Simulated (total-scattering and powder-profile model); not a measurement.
# From a cluster to a crystal: scattering by Ti₃Zn₂O₈

Ti₃Zn₂O₈, monoclinic, space group C2/m (No. 12), with a = 10.498 Å, b = 5.991 Å, c = 5.017 Å and β = 112.5° (computed by DFT). The scattering of neutrons by spheres cut from this crystal, 1.2, 2 and 3.6 nm across, was summed over all pairs of atoms (Debye's formula). The particles keep the crystal's positions; real surfaces would relax.

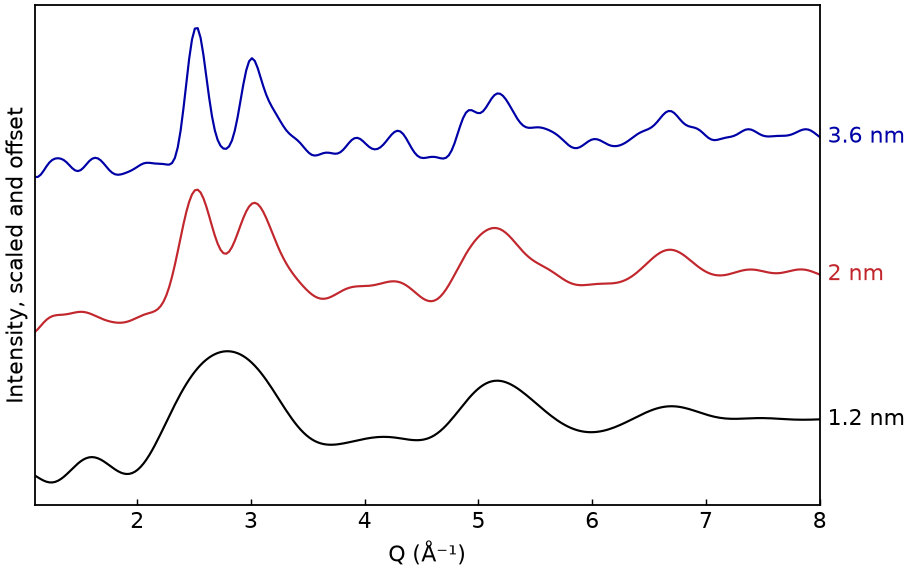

The strongest peak of the largest particle stands at 2.53 Å⁻¹. Its width at half height, counted from the valleys beside it, shrinks from 0.31 Å⁻¹ at 2 nm to 0.20 Å⁻¹ at 3.6 nm. A sphere of diameter D gives peaks about 7/D wide, 0.19 Å⁻¹ for 3.6 nm. The smallest particle has only 72 atoms, the largest 2174. With so few, the lines of the crystal become broad humps. Whether Ti₃Zn₂O₈ takes this structure at room conditions isn't tested here.
